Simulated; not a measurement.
# TiPd (P4/mmm): ballistic conductance, part 2 of 3

Aim: how many channels does TiPd (P4/mmm) offer at the Fermi level, and how does that depend on direction?

unnamed code; plane-wave DFT, r2SCAN, PAW files; ballistic transport by layer matching (Landauer), zero bias.

So far, lead conductance per cell (G₀): step 3 (current along the normal of (001)) 1.19.

## Step 5: Current along the normal of (110)

System of this step: TiPd. Symmetry: P4/mmm, No. 123, tetragonal system. The conventional cell has a = 2.815 Å, b = 2.815 Å, c = 3.866 Å, α = 90.00°, β = 90.00°, γ = 90.00°. Nearest to Ti lie 8 Pd at 2.77 Å and 4 Ti at 2.81 Å. Nearest to Pd lie 8 Ti at 2.77 Å and 4 Pd at 2.81 Å. built on the (1 1 0) plane. Farther neighbours are not listed.

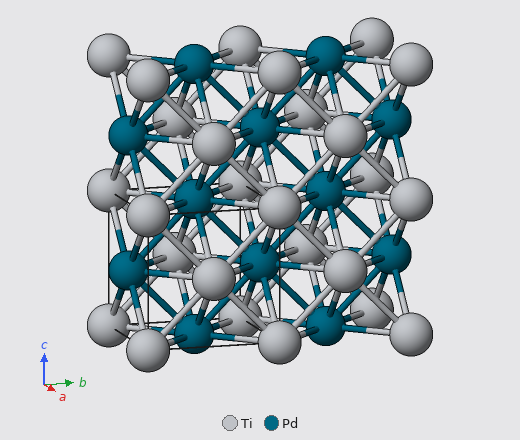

The cell of this step (titanium light grey, palladium blue). 1×2×2 cells are drawn. Some periodic images of atoms are drawn too.

input.yaml

```yaml
crystal:
  lattice:
    - [3.86576424, 0.0, 0.0]
    - [0.0, 3.9805996985, 0.0]
    - [0.0, 0.0, 3.9805996985]
  atoms:
    - { symbol: Ti, position: [0.0, 0.0, 0.0] }
    - { symbol: Pd, position: [0.5, 0.5, 0.0] }
    - { symbol: Pd, position: [0.5, 0.0, 0.5] }
    - { symbol: Ti, position: [0.0, 0.5, 0.5] }
hamiltonian:
  xc: r2scan
scf:
  occupations: { method: fermi_dirac, width: 0.05 }
kpoints:
  mp_grid: { grid: [10, 10, 10] }
output:
  transmission:
    leads: [[0, 0]]
    kmesh: [22, 22]
    e_range: [-0.27, 0.27]
    de: 0.036
```

The run is started by

```bash
dft run input.yaml --threads 2 --pin off --max-ram 4096MiB --backend cpu --events-out ev --progress --plain --runs-dir out
```

Numbers of over 12 decimals in the logs are rounded to 6 here.

What it wrote:

```text
[...]
Crystal: 4 atoms, lattice volume = 61.254 Å³
Basis set: ecut = 500 eV, 1543 PW (Γ), exchange–correlation on 120×120×120 points (64 copies of the dense FFT grid, shifted against one another)
Bands: 36, of which v1, the nominal top of the filled ones, is band 30 counted from 1 (29 counted from 0)
Symmetry: 32 space group operations
[...]
k-points: 126 of 1000
[...]
SCF iter   1: F=—  HF=-18982.345198 eV  |F-HF|=—  |Δ(HF+E_count)|=         —  Δρ=2.55e-2  dr2=6.66e-1  dr2_τ=5.74e-2  ethr=1.77e-3  ⟨swp⟩=4.2  Hψ=15170  notcnv=0
[...]
SCF iter   9: F=-18982.361520 eV  HF=-18982.361520 eV  |F-HF|=5.15e-9  |Δ(HF+E_count)|=   7.55e-9  Δρ=3.09e-6  dr2=9.90e-9  dr2_τ=1.38e-10  ethr=1.67e-10  ⟨swp⟩=2.2  Hψ=8677  notcnv=0
[...]
SCF 1 converged in 9 iterations: F = -18982.361520 eV  dr2 = 9.90e-9
[...]
transmission: 90 of 864 steps passed
transmission: 174 of 864 steps passed
[...]
transmission: 864 of 864 steps passed
SCF converged after 9 iterations
Free energy (F): -18982.361520 eV
[...]
Internal energy: -18982.319574 eV  (E = F + TS)
E sigma→0 (E₀):  -18982.340547 eV
Entropy (-TS):   -0.041946 eV (-10.487 meV/atom)
Fermi energy:    17.668670 eV
[...]
--- Band table (eV; the first three rows and the last of 126) ---
  k-point 0: bands = [... 26 lower, 16.7147, 17.1879, 18.1672, 18.4030, 20.0493, 20.0493, 20.2656, 20.2656, ... 2 higher]
  k-point 1: bands = [... 26 lower, 16.4672, 17.2414, 18.0584, 18.4125, 19.7141, 19.7907, 19.9221, 20.0548, ... 2 higher]
  k-point 2: bands = [... 26 lower, 15.8764, 17.4005, 17.5707, 18.4547, 18.9475, 19.1480, 19.5854, 19.8650, ... 2 higher]
  k-point 125: bands = [... 26 lower, 17.6850, 17.6850, 17.7500, 17.7500, 17.9144, 17.9144, 18.0351, 18.0351, ... 2 higher]
--- Transmission ---
  basis      : 157 plane waves across, 6 finite elements along
  points     : 144, standing for a mesh of 22 x 22
[...]
crystal 0  : Ti2Pd2, at the sites [0, 0], period 3.9806 Å: whole cells are its period
[...]
filled         : 5.2 meV under the level at which it is neutral
    channels       : 2.190083e0 a spin
[...]
slowest decay  : 0.0035 /Å at (0.5000, 0.3636)
```

Elapsed: 16 min, on 2 threads of Arm Neoverse V2, shared host; peak memory 0.59 GiB; 23 min of CPU time.

Numbers from this step:

```yaml
free_energy: -18982.3615 eV
energy_at_zero_smearing: -18982.3405 eV
cell_area: 15.39 Å²
ballistic_conductance_of_the_lead: 1.10e15 S/m²
estimated_errors_of_the_lead_s_conductance: 0, 4.7, 0.2 % (band edges, k-mesh, distance from neutral)
lead_conductance_per_cell: 2.180 G₀
```

Per spin. Table of open channels, zone mean, lead by energy, zero at the Fermi level:

| energy (eV) | open channels, zone mean, lead |
| --- | --- |
| -0.270 | 2.04 |
| -0.234 | 2.02 |
| -0.198 | 1.97 |
| -0.162 | 2 |
| -0.126 | 2.02 |
| -0.090 | 2.03 |
| -0.054 | 2.07 |
| -0.018 | 2.18 |
| 0.018 | 2.19 |
| 0.054 | 2.20 |
| 0.090 | 2.19 |
| 0.126 | 2.19 |
| 0.162 | 2.34 |
| 0.198 | 2.45 |
| 0.234 | 2.40 |
| 0.270 | 2.46 |

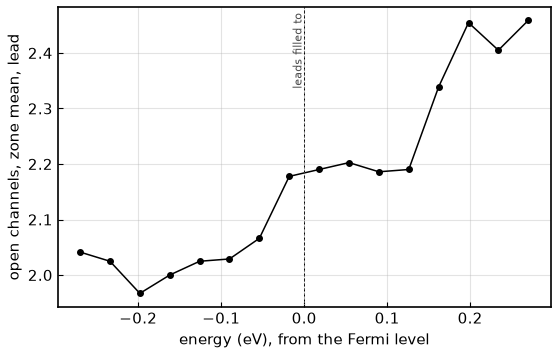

Open channels, zone mean, lead, plotted against energy.

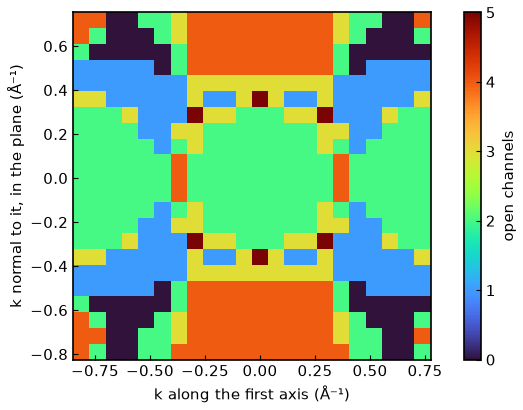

Open channels over k1 and k2. At -0.0180 eV from the Fermi level (the log's summary may quote the solved energy on the other side of it).

K parallel (0, 0); listed up to 1.5 Å⁻¹. Im kz of the slowest decaying states against energy, zero at the Fermi level:

| energy (eV) | decay 1 (Å⁻¹) | decay 2 (Å⁻¹) | decay 3 (Å⁻¹) | decay 4 (Å⁻¹) |
| --- | --- | --- | --- | --- |
| -0.270 | 0.228 | 0.349 | 0.553 | 0.635 |
| -0.234 | 0.233 | 0.343 | 0.551 | 0.629 |
| -0.198 | 0.237 | 0.336 | 0.548 | 0.624 |
| -0.162 | 0.241 | 0.329 | 0.546 | 0.619 |
| -0.126 | 0.245 | 0.323 | 0.543 | 0.613 |
| -0.090 | 0.249 | 0.315 | 0.540 | 0.607 |
| -0.054 | 0.253 | 0.308 | 0.537 | 0.601 |
| -0.018 | 0.256 | 0.300 | 0.534 | 0.594 |
| 0.018 | 0.260 | 0.292 | 0.530 | 0.587 |
| 0.054 | 0.263 | 0.284 | 0.526 | 0.580 |
| 0.090 | 0.266 | 0.275 | 0.522 | 0.573 |
| 0.126 | 0.266 | 0.269 | 0.518 | 0.565 |
| 0.162 | 0.256 | 0.272 | 0.514 | 0.557 |
| 0.198 | 0.246 | 0.274 | 0.509 | 0.548 |
| 0.234 | 0.235 | 0.277 | 0.504 | 0.539 |
| 0.270 | 0.223 | 0.279 | 0.498 | 0.529 |

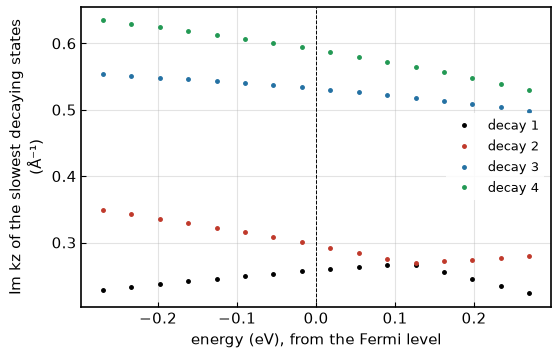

Im kz of the slowest decaying states against energy.

The ballistic conductance of the lead is 1.1e15 S/m², 1.1 % over the 1.1e15 S/m² of the last finished run, within the error estimates, leads' steps apart, of 3.7 and 4.7 %.

## Step 6: Current along the normal of (101)

System of this step: TiPd. Symmetry: P4/mmm, No. 123, tetragonal system. Conventional cell: a = 2.815 Å, b = 2.815 Å, c = 3.866 Å, α = 90.00°, β = 90.00°, γ = 90.00°. Ti has 8 Pd at 2.77 Å and 4 Ti at 2.81 Å nearest. Pd has 8 Ti at 2.77 Å and 4 Pd at 2.81 Å nearest. built on the (1 0 1) plane. Farther neighbours are not listed.

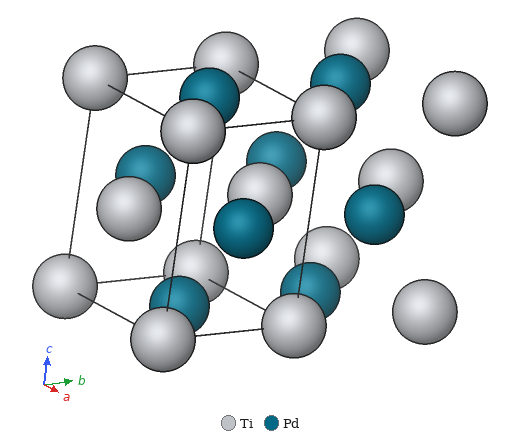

The cell of this step (titanium light grey, palladium blue). 1×2×1 cells are drawn. Some periodic images of atoms are drawn too.

input.yaml

```yaml
crystal:
  lattice:
    - [4.7819159486, 0.0, 0.0]
    - [0.0, 2.81470904, 0.0]
    - [1.4683541607, 0.0, 4.5508961972]
  atoms:
    - { symbol: Ti, position: [0.0, 0.0, 0.0] }
    - { symbol: Pd, position: [0.5, 0.5, 0.0] }
    - { symbol: Ti, position: [0.5, 0.0, 0.5] }
    - { symbol: Pd, position: [0.0, 0.5, 0.5] }
hamiltonian:
  xc: r2scan
scf:
  occupations: { method: fermi_dirac, width: 0.05 }
kpoints:
  mp_grid: { grid: [9, 14, 9] }
output:
  transmission:
    leads: [[0, 0]]
    kmesh: [18, 30]
    e_range: [-0.27, 0.27]
    de: 0.036
```

What it wrote:

```text
[...]
Crystal: 4 atoms, lattice volume = 61.254 Å³
Basis set: ecut = 500 eV, 1551 PW (Γ), exchange–correlation on 144×96×144 points (64 copies of the dense FFT grid, shifted against one another)
Bands: 36, of which v1, the nominal top of the filled ones, is band 30 counted from 1 (29 counted from 0)
Symmetry: 16 space group operations
[...]
k-points: 200 of 1134
[...]
SCF iter   1: F=—  HF=-18982.348046 eV  |F-HF|=—  |Δ(HF+E_count)|=         —  Δρ=2.56e-2  dr2=6.76e-1  dr2_τ=5.74e-2  ethr=1.77e-3  ⟨swp⟩=4.2  Hψ=24053  notcnv=0
[...]
SCF iter   9: F=-18982.364737 eV  HF=-18982.364737 eV  |F-HF|=1.16e-10  |Δ(HF+E_count)|=   1.37e-9  Δρ=1.86e-6  dr2=2.76e-9  dr2_τ=6.06e-11  ethr=1.67e-10  ⟨swp⟩=2.2  Hψ=13890  notcnv=0
[...]
SCF 1 converged in 9 iterations: F = -18982.364737 eV  dr2 = 2.76e-9
[...]
transmission: 112 of 1120 steps passed
transmission: 224 of 1120 steps passed
[...]
transmission: 1120 of 1120 steps passed
SCF converged after 9 iterations
Free energy (F): -18982.364737 eV
[...]
Internal energy: -18982.324925 eV  (E = F + TS)
E sigma→0 (E₀):  -18982.344831 eV
Entropy (-TS):   -0.039813 eV (-9.953 meV/atom)
Fermi energy:    17.674327 eV
[...]
--- Band table (eV; the first three rows and the last of 200) ---
  k-point 0: bands = [... 26 lower, 15.6543, 17.1924, 17.6904, 17.7479, 17.9176, 18.0321, 18.4062, 20.0412, ... 2 higher]
  k-point 1: bands = [... 26 lower, 15.6199, 16.9338, 17.2068, 17.4617, 17.9946, 18.3572, 18.5487, 19.8505, ... 2 higher]
  k-point 2: bands = [... 26 lower, 15.5199, 15.9208, 17.0416, 17.2520, 17.8946, 18.1666, 18.9226, 19.1476, ... 2 higher]
  k-point 199: bands = [... 26 lower, 17.7439, 17.7612, 17.8328, 17.8770, 18.1136, 19.8783, 19.9740, 20.0395, ... 2 higher]
--- Transmission ---
  basis      : 143 plane waves across, 7 finite elements along
  points     : 160, standing for a mesh of 18 x 30
[...]
crystal 0  : Ti2Pd2, at the sites [0, 0], period 4.5509 Å: whole cells are its period
[...]
filled         : 0.9 meV under the level at which it is neutral
    channels       : 2.155556e0 a spin
[...]
slowest decay  : 0.0013 /Å at (0.0000, 0.1333)
```

The job ended after 13 min (2 threads; peak memory 0.71 GiB).

This step gave:

| Quantity | Value |
| --- | --- |
| free energy | -18982.3647 eV |
| energy at zero smearing | -18982.3448 eV |
| cell area | 13.46 Å² |
| ballistic conductance of the lead | 1.24e15 S/m² |
| estimated errors of the lead's conductance | 0, 2.8, 0 % (band edges, k-mesh, distance from neutral) |
| lead conductance per cell | 2.148 G₀ |

Per spin. The open channels, zone mean, lead by energy, zero at the Fermi level:

| energy (eV) | open channels, zone mean, lead |
| --- | --- |
| -0.270 | 2.08 |
| -0.234 | 2.09 |
| -0.198 | 2.08 |
| -0.162 | 2.07 |
| -0.126 | 2.03 |
| -0.090 | 2.07 |
| -0.054 | 2.13 |
| -0.018 | 2.15 |
| 0.018 | 2.16 |
| 0.054 | 2.17 |
| 0.090 | 2.17 |
| 0.126 | 2.18 |
| 0.162 | 2.21 |
| 0.198 | 2.26 |
| 0.234 | 2.25 |
| 0.270 | 2.20 |

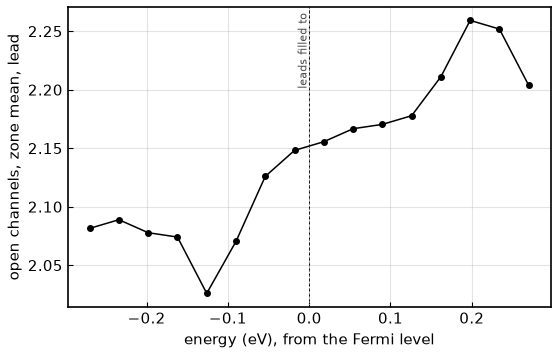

Open channels, zone mean, lead, plotted against energy.

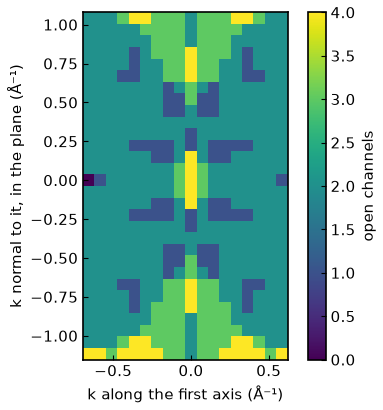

Open channels over k1 and k2. At -0.0180 eV from the Fermi level (the log's summary may quote the solved energy on the other side of it).

K parallel (0, 0); listed up to 1.5 Å⁻¹. Im kz of the slowest decaying states against energy, zero at the Fermi level:

| energy (eV) | decay 1 (Å⁻¹) | decay 2 (Å⁻¹) | decay 3 (Å⁻¹) | decay 4 (Å⁻¹) |
| --- | --- | --- | --- | --- |
| -0.270 | 0.0942 | 0.520 | 0.602 | 0.609 |
| -0.234 | 0.0933 | 0.512 | 0.608 | 0.613 |
| -0.198 | 0.0837 | 0.505 | 0.606 | 0.622 |
| -0.162 | 0.0618 | 0.498 | 0.605 | 0.631 |
| -0.126 | 0.492 | 0.603 | 0.640 | 0.972 |
| -0.090 | 0.486 | 0.601 | 0.648 | 0.979 |
| -0.054 | 0.481 | 0.599 | 0.655 | 0.986 |
| -0.018 | 0.477 | 0.597 | 0.662 | 0.993 |
| 0.018 | 0.0138 | 0.474 | 0.595 | 0.669 |
| 0.054 | 0.0568 | 0.470 | 0.593 | 0.676 |
| 0.090 | 0.00968 | 0.0781 | 0.467 | 0.591 |
| 0.126 | 0.0150 | 0.0937 | 0.463 | 0.588 |
| 0.162 | 0.0164 | 0.106 | 0.459 | 0.586 |
| 0.198 | 0.0146 | 0.116 | 0.455 | 0.584 |
| 0.234 | 0.00752 | 0.123 | 0.451 | 0.581 |
| 0.270 | 0.128 | 0.445 | 0.578 | 0.710 |

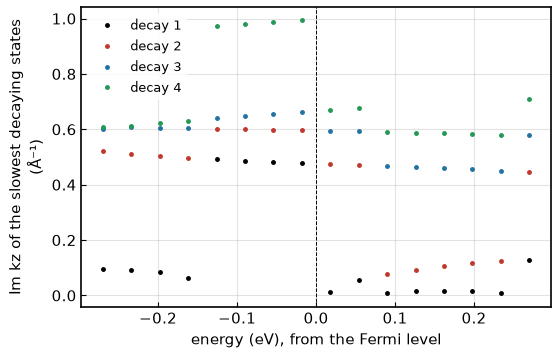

Im kz of the slowest decaying states against energy.

The ballistic conductance of the lead is 1.2e15 S/m², 13 % over the 1.1e15 S/m² of the last finished run.

## Step 7: Sums over the Fermi surface

This step: plane-wave DFT, r2SCAN, PAW files; ballistic transport by layer matching (Landauer), zero bias; Drude sums at 300 K from the states by energy.

Numbers from this step:

| Item | Value |
| --- | --- |
| neutral level | -0.007436 eV from the run's Fermi level |
| DOS at the Fermi level | 2.286 states/eV a cell |
| DOS at the Fermi level per atom | 1.143 states/eV an atom |
| plasma energies | 5.616, 5.616, 6.558 eV |
| r.m.s. Fermi speed | 425788 m/s |
| resistivity × relaxation time, principal values | 1.14e-21, 1.55e-21, 1.55e-21 Ω m s |
| resistivity × relaxation time | 1.38e-21 Ω m s |

Conductivity over relaxation time, 300 K, Cartesian axes of the cell (S/(m s)):

```
644644000000000000000                     0                     0
                    0 644644000000000000000                     0
                    0                     0 878912999999999967232
```

The density of states, thermal kernel of 300 K has structure finer than the step of the table below, so its rows give means over 0.2 eV, whole bins alone (the curve runs from -1.5 to 1.5 eV). Peaks (eV: height): 0.30: 2.44, 1.30: 3.51.

Density of states, thermal kernel of 300 K against energy, zero at the neutral level; means over each step:

| energy (eV) | density of states, thermal kernel of 300 K (states/eV a cell) |
| --- | --- |
| -1.4 | 1.00 |
| -1.2 | 1.07 |
| -1.0 | 1.21 |
| -0.8 | 1.44 |
| -0.6 | 1.98 |
| -0.4 | 2.27 |
| -0.2 | 2.22 |
| 0.0 | 2.26 |
| 0.2 | 2.38 |
| 0.4 | 2.24 |
| 0.6 | 1.96 |
| 0.8 | 1.74 |
| 1.0 | 1.86 |
| 1.2 | 3.02 |
| 1.4 | 2.50 |

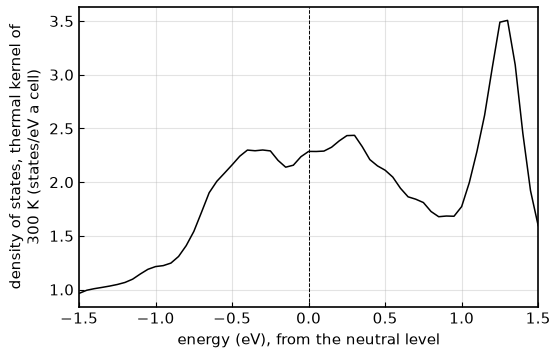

Density of states, thermal kernel of 300 K, plotted against energy.

Table of squared plasma energy by chemical potential, zero at the neutral level:

| chemical potential (eV) | xx = yy (eV²) | zz (eV²) |
| --- | --- | --- |
| -1.50 | 51.7 | 39.9 |
| -1.25 | 48.3 | 48.3 |
| -1.00 | 43.2 | 53.1 |
| -0.75 | 39.0 | 54.4 |
| -0.50 | 35.2 | 51.5 |
| -0.25 | 31.5 | 46.8 |
| 0.00 | 31.5 | 43.0 |
| 0.25 | 34.5 | 38.9 |
| 0.50 | 32.8 | 32.2 |
| 0.75 | 31.9 | 25.6 |
| 1.00 | 30.0 | 21.8 |
| 1.25 | 33.2 | 21.6 |
| 1.50 | 26.7 | 21.2 |

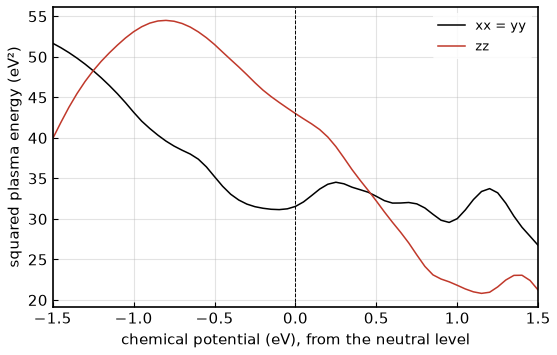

Squared plasma energy, plotted against chemical potential.

The last column is rho x lambda for a spherical Fermi surface alone. Sharvin, by row:

| run | G per area (S/m²) | 0.75 / (G per area) (Ω m²) |
| --- | --- | --- |
| hkl001 | 1.17e15 | 6.43e-16 |
| hkl100 | 1.09e15 | 6.91e-16 |
| hkl110 | 1.10e15 | 6.83e-16 |
| hkl101 | 1.24e15 | 6.07e-16 |

(Continued in part 3 of 3.)

[Logs are printed without paths, hosts, clocks, repeated set-up lines and the standing remarks that a program may print on its own settings, such as how far it seeks lower states.]

[Hosts, paths, dates, database ids (printed as entryN), source tags and the programs' standing remarks are cut or masked in the printed files.]
